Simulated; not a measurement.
## Run report: Ta2Si, geometry relaxation (part 1 of 2)

- system: Ta2Si (P1, 6 atoms in the cell)
- method: DFT r2SCAN, scalar-relativistic, plane waves, PAW, no spin polarisation

The structure derives from a Materials Project entry. It belongs to a series of runs on one base structure; here: all atoms moved at random, sigma 0.25 A a component, cell strained at random, sigma 0.03; relaxed back.

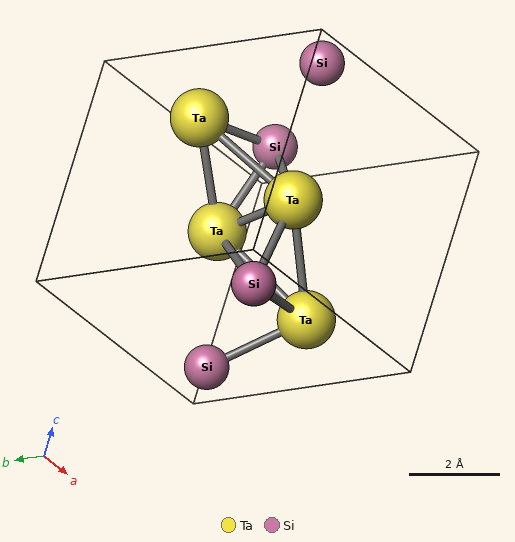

*The structure as given in the input (ball-and-stick view of the cell of the calculation, seen at an oblique angle). An atom can appear more than once, as a periodic image.*

## Results in brief

| quantity | value |
| --- | --- |
| outcome | converged |
| space group (tolerance 0.01 Å) | P1 (1) → I4/mcm (140) |
| electrons treated | 60 |
| free energy | −41059.0908 eV |
| Fermi energy | 17.546 eV |
| gap on the k-point mesh | none (metallic) |
| pressure | 0.00 GPa |
| final volume | 96.06 Å³ |
| largest force (length of the vector) at the end | 0.001 eV/Å |
| final cell | a = 5.039 Å, b = 5.040 Å, c = 5.040 Å, α = 104.54°, β = 104.54°, γ = 119.87° |
| hardware | 2 threads of AMD EPYC (Zen 5), 32 GiB of memory available, shared host |
| wall time | 7.2 min (CPU time 14 min) |
| peak memory | 1.9 GiB |

## Notes

Spin–orbit coupling is left out, which matters for Ta.

## Input file
```yaml
crystal:
  lattice:
    - [-3.0140251794, 2.8888476179, 2.2257566606]
    - [3.0266190421, -3.2331868966, 2.6617773397]
    - [3.2020198986, 3.4211816159, -2.6463929892]
  atoms:
    - { symbol: Ta, position: [0.6247462891, 0.7892130259, 0.5432102029] }
    - { symbol: Ta, position: [0.8471570941, 0.4370231272, 0.2160298814] }
    - { symbol: Ta, position: [0.4136286488, 0.2714222133, 0.494625861] }
    - { symbol: Ta, position: [0.1520403656, 0.6002263744, 0.7690934726] }
    - { symbol: Si, position: [0.2480858424, 0.1805105959, 0.0094299881] }
    - { symbol: Si, position: [0.71434176, 0.7216046634, -0.0323894061] }
basis:
  ecutwfc: 500
kpoints:
  mp_grid: { grid: [10, 10, 10] }
hamiltonian:
  xc: r2scan
scf:
  occupations: { method: gaussian, width: 0.15 }
output:
  forces: true
  stress: true
  eigenvalues: true
relax:
  adjacent_minimum: "off"
  f_tol: 0.01
  max_steps: 80
  cell: { stress_tol: 0.1 }
```

Command:
```bash
dft run input.yaml --threads 2 --pin off --max-ram 5120MiB --backend cpu --events-out ev --progress --plain --runs-dir out
```

## What the program printed
```
Engine: dft, x86_64-unknown-linux-gnu
Pseudopotentials: kind: paw
Pseudopotential: Ta, paw, valence charge 13, recommended cutoff 500 eV (meta_gga), Ta.paw
Pseudopotential: Si, paw, valence charge 4, recommended cutoff 500 eV (meta_gga), Si.paw
Functional definition: r2SCAN
  parameter k0 = 0.174
  parameter k1 = 0.065
  parameter a1 = 4.9479
  exchange = r2scan_x(k0 = k0, k1 = k1, a1 = a1)
  correlation = r2scan_c
Crystal: 6 atoms, lattice volume = 95.508 Å³
Basis set: ecut = 500 eV, 2433 PW (Γ), exchange–correlation on 144×160×160 points (64 copies of the dense FFT grid, shifted against one another)
Bands: 36, of which v1, the nominal top of the filled ones, is band 30 counted from 1 (29 counted from 0)
Symmetry: 1 space group operations
Space group: P1 (ITA 1), of the structure as read, at distance tolerance 4.6e-5 Å
k-points: 504 of 1000 (time reversal used)
Non-local potential: Ta, projectors of the file, l = 0: 3, l = 1: 2, l = 2: 2, l = 3: 1
Non-local potential: Si, projectors of the file, l = 0: 2, l = 1: 2, l = 2: 2
PAW form: soft (Blöchl's): semilocal exchange-correlation on the pseudo side does not see the compensation charge
PAW frozen core: Ta, regenerated for the run's functional (the file was generated under x = pbe(κ = 0.804, μ = 0.2195149727645171), c = pbe(β = 0.06672455060314922))
PAW frozen core: Si, regenerated for the run's functional (the file was generated under x = pbe(κ = 0.804, μ = 0.2195149727645171), c = pbe(β = 0.06672455060314922))
PAW one-centre angular grid: Ta, 590 points (default); XC on 160 Gauss nodes
PAW one-centre angular grid: Si, 302 points (default); XC on 160 Gauss nodes
Initial density: superposition of atomic densities (neutral atoms: chi_scale 0, normalization atom), corrected by the library's trained network
Initial wavefunctions: pseudopotential atomic-orbital guess
Functional: x = r2scan, c = r2scan; τ floored in thin density (d = 2e-4 eV/Å³)
SCF iter   1: F=—  HF=-41050.818542 eV  |F-HF|=—  |Δ(HF+E_count)|=         —  Δρ=9.72e-3  dr2=1.19e-1  dr2_τ=2.05e-1  ethr=1.77e-3  ⟨swp⟩=6.0  Hψ=78961  notcnv=0
preconditioner: auto → Kerker (q_TF=auto, 2.525 Å⁻¹)  [metal: Δε(μ)=0.002 eV  Ē_g=5.707 eV  σ=0.150 eV  W_gap=0.01  n_scr=22 (ndim 8)  ℏωp=20.1 eV  f_vac=0.000  D(μ)=2.93/eV (n_scr^D=16)]
SCF iter   2: F=—  HF=-41050.950514 eV  |F-HF|=—  |Δ(HF+E_count)|=   1.32e-1  Δρ=5.64e-3  dr2=2.95e-2  dr2_τ=1.24e-3  ethr=1.99e-4  ⟨swp⟩=2.0  Hψ=29268  notcnv=0  defer=1
SCF iter   3: F=—  HF=-41050.952271 eV  |F-HF|=—  |Δ(HF+E_count)|=   1.76e-3  Δρ=1.32e-3  dr2=1.85e-3  dr2_τ=3.15e-4  ethr=4.92e-5  ⟨swp⟩=2.0  Hψ=24902  notcnv=0  defer=1
SCF iter   4: F=—  HF=-41050.952493 eV  |F-HF|=—  |Δ(HF+E_count)|=   2.22e-4  Δρ=3.81e-4  dr2=2.52e-4  dr2_τ=4.99e-5  ethr=3.08e-6  ⟨swp⟩=2.0  Hψ=24733  notcnv=0  defer=1
SCF iter   5: F=—  HF=-41050.952501 eV  |F-HF|=—  |Δ(HF+E_count)|=   8.52e-6  Δρ=1.38e-4  dr2=1.93e-5  dr2_τ=1.97e-6  ethr=4.20e-7  ⟨swp⟩=2.0  Hψ=23333  notcnv=0  defer=1
SCF iter   6: F=—  HF=-41050.952510 eV  |F-HF|=—  |Δ(HF+E_count)|=   8.80e-6  Δρ=3.57e-5  dr2=2.08e-6  dr2_τ=2.17e-7  ethr=3.22e-8  ⟨swp⟩=2.0  Hψ=24949  notcnv=0  defer=11
SCF iter   7: F=—  HF=-41050.952511 eV  |F-HF|=—  |Δ(HF+E_count)|=   5.77e-7  Δρ=1.54e-5  dr2=4.43e-7  dr2_τ=7.60e-8  ethr=3.47e-9  ⟨swp⟩=2.0  Hψ=24879  notcnv=0  defer=12
SCF iter   8: F=-41050.952511 eV  HF=-41050.952511 eV  |F-HF|=4.55e-9  |Δ(HF+E_count)|=   3.39e-8  Δρ=4.70e-6  dr2=2.91e-8  dr2_τ=2.02e-9  ethr=1.67e-10  ⟨swp⟩=10.0  Hψ=83378  notcnv=0
SCF 1 converged in 8 iterations: F = -41050.952511 eV  dr2 = 2.91e-8
  greatest PAW one-centre occupation: 0.998 electrons in one spin orbital (limit 2), on the Ta atom at site 2 (counted from 0), in its partial waves of l = 0
relax step   1: F+E_penalty+E_count = -41050.95251075 eV  Δ(F+E_penalty+E_count) = +0.000e0 eV  max|allowed force component| = 1.067e1 eV/Å  Δτ_max = 0.0000 Å  P = +37.298 GPa  Ω = 95.508 Å³  (8 SCF iters, dr2 threshold 1.00e-7 eV, accepted)
Crystal: 6 atoms, lattice volume = 99.492 Å³
Basis set: ecut = 500 eV, 2521 PW (Γ), exchange–correlation on 144×160×160 points (64 copies of the dense FFT grid, shifted against one another)
Initial density: handed on by an earlier stage of this run
Initial wavefunctions: those handed on with the density
SCF iter   1: F=—  HF=-41054.505079 eV  |F-HF|=—  |Δ(HF+E_count)|=         —  Δρ=3.25e-2  dr2=2.66e0  dr2_τ=7.96e0  ethr=3.10e-3  ⟨swp⟩=8.6  Hψ=91508  notcnv=0
preconditioner: auto → Kerker (q_TF=auto, 2.508 Å⁻¹)  [metal: Δε(μ)=0.003 eV  Ē_g=5.622 eV  σ=0.150 eV  W_gap=0.01  n_scr=22 (ndim 8)  ℏωp=19.7 eV  f_vac=0.000  D(μ)=2.99/eV (n_scr^D=16)]
SCF iter   2: F=—  HF=-41056.278482 eV  |F-HF|=—  |Δ(HF+E_count)|=    1.77e0  Δρ=1.56e-2  dr2=4.76e-1  dr2_τ=2.64e-2  ethr=3.10e-3  ⟨swp⟩=2.9  Hψ=32585  notcnv=0  defer=379
SCF iter   3: F=—  HF=-41056.206972 eV  |F-HF|=—  |Δ(HF+E_count)|=   7.15e-2  Δρ=6.43e-3  dr2=1.09e-1  dr2_τ=8.78e-3  ethr=7.94e-4  ⟨swp⟩=2.0  Hψ=25940  notcnv=0  defer=379
SCF iter   4: F=—  HF=-41056.186563 eV  |F-HF|=—  |Δ(HF+E_count)|=   2.04e-2  Δρ=1.57e-3  dr2=5.34e-3  dr2_τ=4.10e-4  ethr=1.81e-4  ⟨swp⟩=2.0  Hψ=24421  notcnv=0  defer=379
SCF iter   5: F=—  HF=-41056.185730 eV  |F-HF|=—  |Δ(HF+E_count)|=   8.33e-4  Δρ=6.60e-4  dr2=4.49e-4  dr2_τ=3.52e-5  ethr=8.89e-6  ⟨swp⟩=2.0  Hψ=25362  notcnv=0  defer=379
SCF iter   6: F=—  HF=-41056.185780 eV  |F-HF|=—  |Δ(HF+E_count)|=   5.06e-5  Δρ=1.61e-4  dr2=4.91e-5  dr2_τ=6.62e-6  ethr=7.48e-7  ⟨swp⟩=2.0  Hψ=24795  notcnv=0  defer=379
SCF iter   7: F=—  HF=-41056.185784 eV  |F-HF|=—  |Δ(HF+E_count)|=   3.40e-6  Δρ=7.59e-5  dr2=1.33e-5  dr2_τ=1.92e-6  ethr=8.19e-8  ⟨swp⟩=2.0  Hψ=24125  notcnv=0  defer=379
SCF iter   8: F=-41056.185783 eV  HF=-41056.185783 eV  |F-HF|=8.04e-9  |Δ(HF+E_count)|=   2.40e-7  Δρ=1.92e-5  dr2=5.32e-7  dr2_τ=2.80e-8  ethr=1.00e-9  ⟨swp⟩=10.2  Hψ=95871  notcnv=0
SCF 2 converged in 8 iterations: F = -41056.185783 eV  dr2 = 5.32e-7
relax step   2: F+E_penalty+E_count = -41056.18578336 eV  Δ(F+E_penalty+E_count) = -5.233e0 eV  max|allowed force component| = 3.418e0 eV/Å  Δτ_max = 0.1948 Å  P = +4.926 GPa  Ω = 99.492 Å³  energy of the carried Pulay correction = -1.044e-3 eV  (8 SCF iters, dr2 threshold 6.00e-7 eV, accepted)
Crystal: 6 atoms, lattice volume = 97.042 Å³
Basis set: ecut = 500 eV, 2469 PW (Γ), exchange–correlation on 144×160×160 points (64 copies of the dense FFT grid, shifted against one another)
iter 1 solved again at ethr=7.44e-4 eV; its pass at ethr=3.10e-3 eV (dr2=4.46e-1 eV) is discarded
SCF iter   1: F=—  HF=-41056.738668 eV  |F-HF|=—  |Δ(HF+E_count)|=         —  Δρ=1.68e-2  dr2=4.49e-1  dr2_τ=4.88e0  ethr=7.44e-4  ⟨swp⟩=1.0  Hψ=113744  notcnv=0
preconditioner: auto → Kerker (q_TF=auto, 2.518 Å⁻¹)  [metal: Δε(μ)=0.000 eV  Ē_g=5.769 eV  σ=0.150 eV  W_gap=0.00  n_scr=20 (ndim 8)  ℏωp=19.9 eV  f_vac=0.000  D(μ)=2.49/eV (n_scr^D=16)]
SCF iter   2: F=—  HF=-41058.073256 eV  |F-HF|=—  |Δ(HF+E_count)|=    1.33e0  Δρ=1.01e-2  dr2=1.39e-1  dr2_τ=2.87e-3  ethr=7.44e-4  ⟨swp⟩=2.0  Hψ=34267  notcnv=0
SCF iter   3: F=—  HF=-41058.056650 eV  |F-HF|=—  |Δ(HF+E_count)|=   1.66e-2  Δρ=2.70e-3  dr2=1.62e-2  dr2_τ=2.27e-3  ethr=2.32e-4  ⟨swp⟩=2.0  Hψ=24700  notcnv=0
SCF iter   4: F=—  HF=-41058.054592 eV  |F-HF|=—  |Δ(HF+E_count)|=   2.06e-3  Δρ=9.02e-4  dr2=1.43e-3  dr2_τ=2.90e-4  ethr=2.71e-5  ⟨swp⟩=2.0  Hψ=24323  notcnv=0
SCF iter   5: F=—  HF=-41058.054479 eV  |F-HF|=—  |Δ(HF+E_count)|=   1.13e-4  Δρ=5.02e-4  dr2=3.13e-4  dr2_τ=1.37e-5  ethr=2.38e-6  ⟨swp⟩=2.0  Hψ=25180  notcnv=0
SCF iter   6: F=—  HF=-41058.054473 eV  |F-HF|=—  |Δ(HF+E_count)|=   5.82e-6  Δρ=8.17e-5  dr2=1.07e-5  dr2_τ=1.36e-6  ethr=5.21e-7  ⟨swp⟩=2.0  Hψ=24426  notcnv=0  defer=1
SCF iter   7: F=—  HF=-41058.054474 eV  |F-HF|=—  |Δ(HF+E_count)|=   7.18e-7  Δρ=3.47e-5  dr2=2.48e-6  dr2_τ=2.92e-7  ethr=1.79e-8  ⟨swp⟩=2.6  Hψ=30227  notcnv=0  defer=1
SCF iter   8: F=-41058.054474 eV  HF=-41058.054474 eV  |F-HF|=4.84e-8  |Δ(HF+E_count)|=   1.70e-7  Δρ=8.83e-6  dr2=1.25e-7  dr2_τ=1.47e-8  ethr=1.00e-9  ⟨swp⟩=7.7  Hψ=84220  notcnv=0
SCF 3 converged in 8 iterations: F = -41058.054474 eV  dr2 = 1.25e-7
  greatest PAW one-centre occupation: 0.998 electrons in one spin orbital (limit 2), on the Ta atom at site 3 (counted from 0), in its partial waves of l = 0
relax step   3: F+E_penalty+E_count = -41058.05447357 eV  Δ(F+E_penalty+E_count) = -1.869e0 eV  max|allowed force component| = 1.973e0 eV/Å  Δτ_max = 0.1949 Å  P = +1.757 GPa  Ω = 97.042 Å³  energy of the carried Pulay correction = -4.071e-4 eV  (8 SCF iters, dr2 threshold 6.00e-7 eV, accepted)
Crystal: 6 atoms, lattice volume = 95.543 Å³
Basis set: ecut = 500 eV, 2419 PW (Γ), exchange–correlation on 144×160×160 points (64 copies of the dense FFT grid, shifted against one another)
iter 1 solved again at ethr=5.37e-4 eV; its pass at ethr=3.10e-3 eV (dr2=3.22e-1 eV) is discarded
SCF iter   1: F=—  HF=-41057.465015 eV  |F-HF|=—  |Δ(HF+E_count)|=         —  Δρ=1.66e-2  dr2=3.23e-1  dr2_τ=5.00e0  ethr=5.37e-4  ⟨swp⟩=1.0  Hψ=115959  notcnv=0
preconditioner: auto → Kerker (q_TF=auto, 2.525 Å⁻¹)  [metal: Δε(μ)=0.001 eV  Ē_g=5.848 eV  σ=0.150 eV  W_gap=0.00  n_scr=18 (ndim 8)  ℏωp=20.1 eV  f_vac=0.000  D(μ)=2.62/eV (n_scr^D=16)]
SCF iter   2: F=—  HF=-41058.975209 eV  |F-HF|=—  |Δ(HF+E_count)|=    1.51e0  Δρ=1.01e-2  dr2=9.98e-2  dr2_τ=2.75e-3  ethr=5.37e-4  ⟨swp⟩=2.1  Hψ=34352  notcnv=0  defer=1
SCF iter   3: F=—  HF=-41058.971510 eV  |F-HF|=—  |Δ(HF+E_count)|=   3.70e-3  Δρ=2.67e-3  dr2=1.21e-2  dr2_τ=1.82e-3  ethr=1.66e-4  ⟨swp⟩=2.0  Hψ=24431  notcnv=0  defer=1
SCF iter   4: F=—  HF=-41058.970550 eV  |F-HF|=—  |Δ(HF+E_count)|=   9.61e-4  Δρ=8.83e-4  dr2=1.01e-3  dr2_τ=1.97e-4  ethr=2.02e-5  ⟨swp⟩=2.0  Hψ=24459  notcnv=0  defer=1
SCF iter   5: F=—  HF=-41058.970504 eV  |F-HF|=—  |Δ(HF+E_count)|=   4.55e-5  Δρ=5.24e-4  dr2=3.05e-4  dr2_τ=1.26e-5  ethr=1.69e-6  ⟨swp⟩=2.0  Hψ=24484  notcnv=0  defer=1
SCF iter   6: F=—  HF=-41058.970490 eV  |F-HF|=—  |Δ(HF+E_count)|=   1.45e-5  Δρ=1.01e-4  dr2=1.40e-5  dr2_τ=1.07e-6  ethr=5.09e-7  ⟨swp⟩=2.0  Hψ=24131  notcnv=0  defer=1
SCF iter   7: F=—  HF=-41058.970489 eV  |F-HF|=—  |Δ(HF+E_count)|=   4.67e-7  Δρ=3.73e-5  dr2=2.13e-6  dr2_τ=1.71e-7  ethr=2.33e-8  ⟨swp⟩=2.3  Hψ=28656  notcnv=0  defer=1
SCF iter   8: F=-41058.970489 eV  HF=-41058.970489 eV  |F-HF|=1.47e-7  |Δ(HF+E_count)|=   7.31e-8  Δρ=1.61e-5  dr2=3.71e-7  dr2_τ=1.83e-8  ethr=1.00e-9  ⟨swp⟩=7.5  Hψ=80009  notcnv=0
SCF 4 converged in 8 iterations: F = -41058.970489 eV  dr2 = 3.71e-7
relax step   4: F+E_penalty+E_count = -41058.97048906 eV  Δ(F+E_penalty+E_count) = -9.160e-1 eV  max|allowed force component| = 9.085e-1 eV/Å  Δτ_max = 0.1427 Å  P = +1.787 GPa  Ω = 95.543 Å³  energy of the carried Pulay correction = -9.401e-6 eV  (8 SCF iters, dr2 threshold 6.00e-7 eV, accepted)
Crystal: 6 atoms, lattice volume = 96.025 Å³
Basis set: ecut = 500 eV, 2439 PW (Γ), exchange–correlation on 144×160×160 points (64 copies of the dense FFT grid, shifted against one another)
iter 1 solved again at ethr=1.35e-4 eV; its pass at ethr=3.10e-3 eV (dr2=8.12e-2 eV) is discarded
SCF iter   1: F=—  HF=-41058.679618 eV  |F-HF|=—  |Δ(HF+E_count)|=         —  Δρ=7.36e-3  dr2=8.31e-2  dr2_τ=1.00e0  ethr=1.35e-4  ⟨swp⟩=1.1  Hψ=97955  notcnv=0
preconditioner: auto → Kerker (q_TF=auto, 2.523 Å⁻¹)  [metal: Δε(μ)=0.004 eV  Ē_g=5.807 eV  σ=0.150 eV  W_gap=0.02  n_scr=18 (ndim 8)  ℏωp=20.1 eV  f_vac=0.000  D(μ)=2.96/eV (n_scr^D=16)]
SCF iter   2: F=—  HF=-41059.090950 eV  |F-HF|=—  |Δ(HF+E_count)|=   4.11e-1  Δρ=4.33e-3  dr2=2.19e-2  dr2_τ=5.61e-4  ethr=1.35e-4  ⟨swp⟩=2.0  Hψ=33978  notcnv=0
SCF iter   3: F=—  HF=-41059.089475 eV  |F-HF|=—  |Δ(HF+E_count)|=   1.48e-3  Δρ=1.42e-3  dr2=4.03e-3  dr2_τ=4.11e-4  ethr=3.65e-5  ⟨swp⟩=2.0  Hψ=24187  notcnv=0
SCF iter   4: F=—  HF=-41059.088920 eV  |F-HF|=—  |Δ(HF+E_count)|=   5.55e-4  Δρ=4.42e-4  dr2=3.60e-4  dr2_τ=5.60e-5  ethr=6.71e-6  ⟨swp⟩=2.0  Hψ=23956  notcnv=0
SCF iter   5: F=—  HF=-41059.088872 eV  |F-HF|=—  |Δ(HF+E_count)|=   4.76e-5  Δρ=2.77e-4  dr2=9.81e-5  dr2_τ=2.73e-6  ethr=5.99e-7  ⟨swp⟩=2.0  Hψ=24566  notcnv=0
SCF iter   6: F=—  HF=-41059.088869 eV  |F-HF|=—  |Δ(HF+E_count)|=   3.09e-6  Δρ=5.03e-5  dr2=4.48e-6  dr2_τ=4.54e-7  ethr=1.63e-7  ⟨swp⟩=2.0  Hψ=24321  notcnv=0
SCF iter   7: F=—  HF=-41059.088869 eV  |F-HF|=—  |Δ(HF+E_count)|=   2.37e-7  Δρ=2.44e-5  dr2=1.03e-6  dr2_τ=5.72e-8  ethr=7.46e-9  ⟨swp⟩=2.1  Hψ=26478  notcnv=0
SCF iter   8: F=-41059.088869 eV  HF=-41059.088869 eV  |F-HF|=7.13e-8  |Δ(HF+E_count)|=   6.24e-8  Δρ=9.96e-6  dr2=1.61e-7  dr2_τ=4.19e-9  ethr=1.00e-9  ⟨swp⟩=6.1  Hψ=74211  notcnv=0
SCF 5 converged in 8 iterations: F = -41059.088869 eV  dr2 = 1.61e-7
  greatest PAW one-centre occupation: 0.998 electrons in one spin orbital (limit 2), on the Ta atom at site 1 (counted from 0), in its partial waves of l = 0
relax step   5: F+E_penalty+E_count = -41059.08886893 eV  Δ(F+E_penalty+E_count) = -1.184e-1 eV  max|allowed force component| = 9.039e-2 eV/Å  Δτ_max = 0.0791 Å  P = +0.012 GPa  Ω = 96.025 Å³  energy of the carried Pulay correction = -1.378e-4 eV  (8 SCF iters, dr2 threshold 6.00e-7 eV, accepted)
Crystal: 6 atoms, lattice volume = 96.044 Å³
Basis set: ecut = 500 eV, 2429 PW (Γ), exchange–correlation on 144×160×160 points (64 copies of the dense FFT grid, shifted against one another)
iter 1 solved again at ethr=1.49e-6 eV; its pass at ethr=3.10e-3 eV (dr2=8.92e-4 eV) is discarded
SCF iter   1: F=—  HF=-41059.085792 eV  |F-HF|=—  |Δ(HF+E_count)|=         —  Δρ=7.05e-4  dr2=8.41e-4  dr2_τ=9.22e-3  ethr=1.49e-6  ⟨swp⟩=2.0  Hψ=90510  notcnv=0
preconditioner: auto → Kerker (q_TF=auto, 2.523 Å⁻¹)  [metal: Δε(μ)=0.000 eV  Ē_g=5.812 eV  σ=0.150 eV  W_gap=0.00  n_scr=18 (ndim 8)  ℏωp=20.0 eV  f_vac=0.000  D(μ)=2.95/eV (n_scr^D=16)]
SCF iter   2: F=—  HF=-41059.090151 eV  |F-HF|=—  |Δ(HF+E_count)|=   4.36e-3  Δρ=4.03e-4  dr2=1.88e-4  dr2_τ=5.33e-6  ethr=1.40e-6  ⟨swp⟩=2.0  Hψ=31354  notcnv=0
SCF iter   3: F=—  HF=-41059.090145 eV  |F-HF|=—  |Δ(HF+E_count)|=   5.34e-6  Δρ=1.26e-4  dr2=2.45e-5  dr2_τ=1.85e-6  ethr=3.14e-7  ⟨swp⟩=2.0  Hψ=23314  notcnv=0
SCF iter   4: F=—  HF=-41059.090143 eV  |F-HF|=—  |Δ(HF+E_count)|=   2.54e-6  Δρ=3.10e-5  dr2=1.18e-6  dr2_τ=6.68e-8  ethr=4.08e-8  ⟨swp⟩=2.0  Hψ=24305  notcnv=0
SCF iter   5: F=-41059.090143 eV  HF=-41059.090143 eV  |F-HF|=1.20e-7  |Δ(HF+E_count)|=   2.75e-8  Δρ=1.20e-5  dr2=2.36e-7  dr2_τ=2.01e-8  ethr=8.51e-10  ⟨swp⟩=7.1  Hψ=80412  notcnv=0
SCF 6 converged in 5 iterations: F = -41059.090143 eV  dr2 = 2.36e-7
relax step   6: F+E_penalty+E_count = -41059.09014274 eV  Δ(F+E_penalty+E_count) = -1.274e-3 eV  max|allowed force component| = 5.398e-3 eV/Å  Δτ_max = 0.0071 Å  P = +0.030 GPa  Ω = 96.044 Å³  energy of the carried Pulay correction = -1.430e-4 eV  (5 SCF iters, dr2 threshold 5.11e-7 eV, accepted)
Crystal: 6 atoms, lattice volume = 96.059 Å³
Basis set: ecut = 500 eV, 2441 PW (Γ), exchange–correlation on 144×160×160 points (64 copies of the dense FFT grid, shifted against one another)
iter 1 solved again at ethr=5.51e-8 eV; its pass at ethr=3.10e-3 eV (dr2=3.31e-5 eV) is discarded
```
